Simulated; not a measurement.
# Spectral function of monolayer YI₃

A single sheet of YI₃, cut from the crystal (space group R3̄), with relaxed atoms (a = 7.298 Å in the plane). On the left, the states along lines of the zone; on the right, cuts at fixed wave vector, each scaled to its own maximum. Computed with PBEsol (a plane-wave cutoff of 420 eV and 3 × 3 × 1 k-points). Zero is the highest filled state on the path.

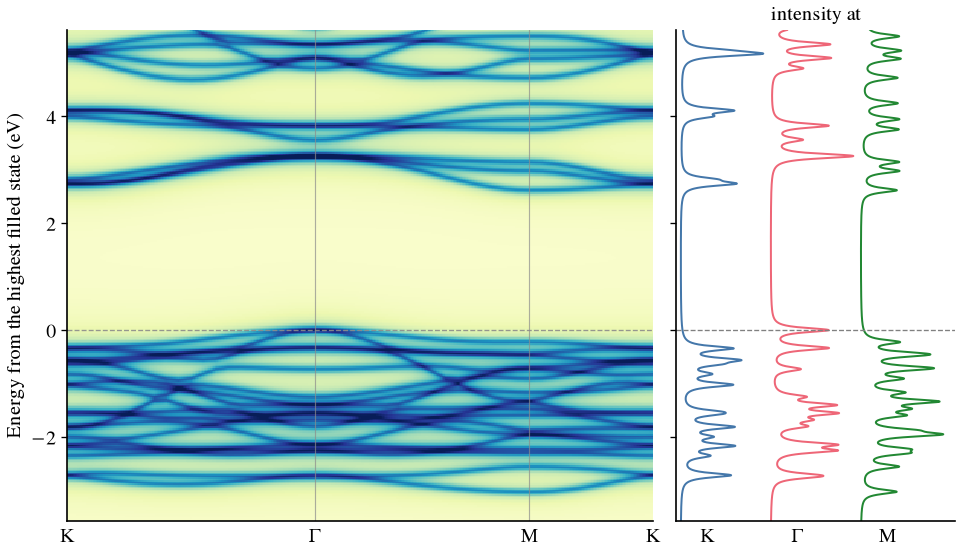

**At which energies does the curve at M peak, counting down from zero?** At −0.23 and −0.46 eV (and deeper ones).

**Is this a metal or does it have a gap?** The highest filled state on the path lies at Γ, the lowest empty one at M: an indirect gap of 2.62 eV, with 2.84 eV for the smallest vertical step, at M.

For this picture levels are drawn 100 meV wide (full width at half height), and joined by number between the computed points, so a crossing can look like a narrow gap; dark means much weight. The map holds no matrix elements and no lifetime beyond the drawn width, so a measured spectrum would differ in brightness. Photoemission itself sees only the part below zero. Whether YI₃ takes this crystal structure at room conditions isn't tested here. Gaps from this functional are too small as a rule. Spin–orbit coupling is left out; a second run with it takes the gap on the mesh from 2.74 to 2.36 eV.

The run (SCF, states at listed k-points and DOS, PBEsol, YI3, 8 atoms, k-mesh 3×3×1, cutoff 420 eV) took 46 s on 4 threads of Arm Neoverse V2, shared host.
